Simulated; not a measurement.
Run report: Al$_{2}$Ru, single-point calculation

Al$_{2}$Ru (6 atoms in the cell), computed with DFT, PBE, plane waves, PAW, no spin polarisation.

The structure derives from a Materials Project entry.

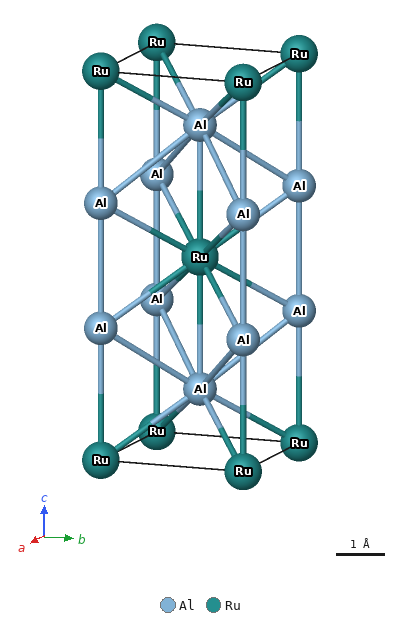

Fig. 1: The input geometry (ball-and-stick view of the cell of the calculation, seen slightly off an axis).

### The input
```yaml
crystal:
  lattice:
    - [3.2127076901, 0.0, 0.0]
    - [0.0, 3.2127076901, 0.0]
    - [0.0, 0.0, 8.3452073634]
  atoms:
    - { symbol: Al, position: [0.5, 0.5, 0.1607588201] }
    - { symbol: Al, position: [0.0, 0.0, 0.3392411799] }
    - { symbol: Al, position: [0.0, 0.0, 0.6607588201] }
    - { symbol: Al, position: [0.5, 0.5, 0.8392411799] }
    - { symbol: Ru, position: [0.0, 0.0, 0.0] }
    - { symbol: Ru, position: [0.5, 0.5, 0.5] }
basis:
  ecutwfc: 420
  precision: f64
kpoints:
  mp_grid: { grid: [12, 12, 4] }
hamiltonian:
  xc: pbe
scf:
  occupations: { method: gaussian, width: 0.1 }
  eigensolver: { kind: davidson }
output:
  forces: true
  eigenvalues: true
  stress: true
```

Hardware: 1 thread of Intel Xeon (Granite Rapids), 32 GiB of memory available, shared host.

Run as:
```bash
dft run input.yaml --threads 1 --pin off --max-ram 2560MiB --backend cpu --events-out ev --progress --plain --runs-dir out
```

### What the program printed
```
Engine: dft, x86_64-unknown-linux-gnu
Pseudopotentials: kind: paw
Pseudopotential: Al, paw, valence charge 3, recommended cutoff 420 eV (normal), Al.paw
Pseudopotential: Ru, paw, valence charge 16, recommended cutoff 420 eV (normal), Ru.paw
Functional definition: PBE
  parameter kappa = 0.804
  parameter beta = 0.06672455060314922
  exchange = pbe_x(kappa = kappa, mu = beta*pi^2/3)
  correlation = pbe_c(beta = beta)
Crystal: 6 atoms, lattice volume = 86.135 Å³
Basis set: ecut = 420 eV, 1683 PW (Γ), exchange–correlation on 48×48×120 points (8 copies of the dense FFT grid, shifted against one another)
Bands: 28, of which v1, the nominal top of the filled ones, is band 22 counted from 1 (21 counted from 0)
Symmetry: 32 space group operations
Space group: I4/mmm (ITA 139), of the structure as read, at distance tolerance 4.4e-5 Å
k-points: 84 of 576
Non-local potential: Al, projectors of the file, l = 0: 2, l = 1: 2, l = 2: 1
Non-local potential: Ru, projectors of the file, l = 0: 3, l = 1: 2, l = 2: 2, l = 3: 1
PAW form: soft (Blöchl's): semilocal exchange-correlation on the pseudo side does not see the compensation charge
PAW one-centre angular grid: Al, 110 points (default); XC on 64 Gauss nodes
PAW one-centre angular grid: Ru, 590 points (default); XC on 64 Gauss nodes
Initial density: superposition of atomic densities (neutral atoms: chi_scale 0, normalization atom), corrected by the library's trained network
Initial wavefunctions: pseudopotential atomic-orbital guess
Functional: x = pbe(κ = 0.804, μ = 0.2195149727645171), c = pbe(β = 0.06672455060314922)
SCF iter   1: F=—  HF=-13911.307077 eV  |F-HF|=—  |Δ(HF+E_count)|=         —  Δρ=6.26e-3  dr2=4.99e-2  ethr=1.77e-3  ⟨swp⟩=8.9  Hψ=10865  notcnv=0
preconditioner: auto → Kerker (q_TF=auto, 2.439 Å⁻¹)  [metal: Δε(μ)=0.075 eV  Ē_g=6.317 eV  σ=0.100 eV  W_gap=0.38  n_scr=18 (ndim 8)  ℏωp=21.2 eV  f_vac=0.000  D(μ)=0.87/eV (n_scr^D=2)]
SCF iter   2: F=—  HF=-13911.302340 eV  |F-HF|=—  |Δ(HF+E_count)|=   4.74e-3  Δρ=3.06e-3  dr2=1.43e-2  ethr=1.13e-4  ⟨swp⟩=4.2  Hψ=4961  notcnv=0  defer=42
iter 3 solved again at ethr=7.71e-7 eV; its pass at ethr=3.24e-5 eV (dr2=3.39e-4 eV) is discarded
SCF iter   3: F=—  HF=-13911.300178 eV  |F-HF|=—  |Δ(HF+E_count)|=   2.16e-3  Δρ=5.71e-4  dr2=3.62e-4  ethr=7.71e-7  ⟨swp⟩=4.4  Hψ=10591  notcnv=0  defer=4
SCF iter   4: F=—  HF=-13911.300068 eV  |F-HF|=—  |Δ(HF+E_count)|=   1.10e-4  Δρ=1.88e-4  dr2=6.52e-5  ethr=7.71e-7  ⟨swp⟩=3.1  Hψ=5046  notcnv=0  defer=4
SCF iter   5: F=—  HF=-13911.299912 eV  |F-HF|=—  |Δ(HF+E_count)|=   1.56e-4  Δρ=2.62e-5  dr2=6.94e-7  ethr=1.48e-7  ⟨swp⟩=3.1  Hψ=4654  notcnv=0  defer=4
SCF iter   6: F=-13911.299913 eV  HF=-13911.299913 eV  |F-HF|=5.56e-8  |Δ(HF+E_count)|=   4.65e-7  Δρ=8.74e-6  dr2=8.34e-8  ethr=1.58e-9  ⟨swp⟩=4.9  Hψ=6714  notcnv=0  defer=1
the search or the solves at the SCF's close seem to have found levels that the self-consistency loop had missed (the run counts 3). By its estimate they hold under 1e-12 electrons; where the run keeps them, the occupations were computed again with them
SCF 1 converged in 6 iterations: F = -13911.299913 eV  dr2 = 8.34e-8
  Residual-converged pass: ⟨swp⟩=3.1  Hψ=5580  notcnv=0  max |occ|·‖R‖ = 6.2e-6 eV (tolerance 6.7e-6 eV)  dr2=8.50e-8  dr2_onsite=1.65e-9  max |Δocc| = 2.6e-8
  greatest PAW one-centre occupation: 0.998 electrons in one spin orbital (limit 2), on the Ru atom at site 5 (counted from 0), in its partial waves of l = 0
SCF converged after 6 iterations
Free energy (F): -13911.299913 eV
Harris-Foulkes:  -13911.299913 eV  (|F-HF|=5.56e-8)
Internal energy: -13911.294321 eV  (E = F + TS)
E sigma→0 (E₀):  -13911.297117 eV
Entropy (-TS):   -0.005591 eV (-0.932 meV/atom)
Fermi energy:    13.314743 eV
--- Per-component energies (eV) ---
  E_band       = -317.805330
  E_kinetic    = 1126.921419
  E_local      = -4323.053119  (includes V_loc(G=0)·N_el)
  E_nonlocal   = 727.313998
  E_hartree    = 1604.477010
  E_xc         = -543.262334
  E_vxc        = -598.486430  (∫ρ·V_xc dr)
  E_paw        = -8792.120435  (= ΣΔE_a)
  E_vpaw       = -459.437400  (= ΣTr[D̂ρ^β])
  E_aug_tail   = -0.000367  (compensation charges beyond the density's cutoff)
  E_ewald      = -3711.570495
  E_smearing   = -0.005591  (= −TS)
  E_closure    = -0.000000  (closes the sum)
  Σ components = -13911.299913   (vs F -13911.299913, Δ=0.00e0)
--- Forces (eV/Å), atoms counted from 1 ---
  atom   1  Al     0.00000000    -0.00000000    -0.00009627
  atom   2  Al    -0.00000000     0.00000000     0.00009627
  atom   3  Al     0.00000000    -0.00000000    -0.00009627
  atom   4  Al    -0.00000000     0.00000000     0.00009627
  atom   5  Ru     0.00000000    -0.00000000     0.00000000
  atom   6  Ru     0.00000000    -0.00000000     0.00000000
  max |Σ_I F_I| component: 1.63e-19 eV/Å
--- Stress (GPa, compression-positive) ---
       -5.633969      -0.000000       0.000000
       -0.000000      -5.633969      -0.000000
        0.000000      -0.000000      -0.000179
  P = ⅓ Tr σ = -3.7560 GPa (-37.560 kbar)
--- Band table (eV; the first three rows and the last of 84) ---
  k-point 0: bands = ["-59.2484", "-59.2484", "-29.2796", "-29.2796", "-29.2795", "-29.2795", "-29.1646", "-29.1623", "2.7363", "4.6115", "5.2510", "8.2973", "9.6445", "9.8280", "10.9558", "11.3232", "11.3232", "11.8266", "11.8266", "11.8303", "12.2702", "12.3018", "15.9232", "15.9996", "15.9996", "17.9209", "18.9931", "18.9931"]
  k-point 1: bands = ["-59.2484", "-59.2484", "-29.2796", "-29.2796", "-29.2795", "-29.2795", "-29.1643", "-29.1626", "2.8799", "3.9694", "6.0413", "7.9552", "9.6701", "9.7998", "11.0455", "11.3856", "11.3856", "11.6372", "11.7385", "11.7385", "12.2748", "12.2971", "16.2592", "16.2592", "16.4784", "17.9369", "17.9369", "18.0999"]
  k-point 2: bands = ["-59.2484", "-59.2484", "-29.2796", "-29.2796", "-29.2796", "-29.2796", "-29.1634", "-29.1634", "3.3021", "3.3021", "7.0958", "7.0958", "9.7336", "9.7336", "11.2972", "11.2972", "11.5497", "11.5497", "11.5497", "11.5497", "12.2859", "12.2859", "16.9548", "16.9548", "16.9548", "16.9548", "17.7932", "17.7932"]
  k-point 83: bands = ["-59.2371", "-59.2371", "-29.3633", "-29.3633", "-29.3633", "-29.3633", "-29.1451", "-29.1451", "7.0542", "7.0542", "8.8831", "8.8831", "8.8831", "8.8831", "9.9090", "9.9090", "11.7221", "11.7221", "11.7221", "11.7221", "12.7981", "12.7981", "13.4278", "13.4278", "14.3795", "14.3795", "16.8640", "16.8640"]
```

### Results in brief

| quantity | value |
| --- | --- |
| outcome | converged |
| space group (tolerance 0.01 Å) | I4/mmm (139) |
| electrons treated | 44 |
| free energy | −13911.2999 eV |
| Fermi energy | 13.315 eV |
| gap on the k-point mesh | none (metallic) |
| pressure | −3.76 GPa |
| largest force (length of the vector) | under 0.001 eV/Å |
| wall time | 6.4 s |
| peak memory | 0.43 GiB |

### Remarks

Settings chosen away from the usual ones: scf.eigensolver.kind set to davidson; basis.precision set to f64.
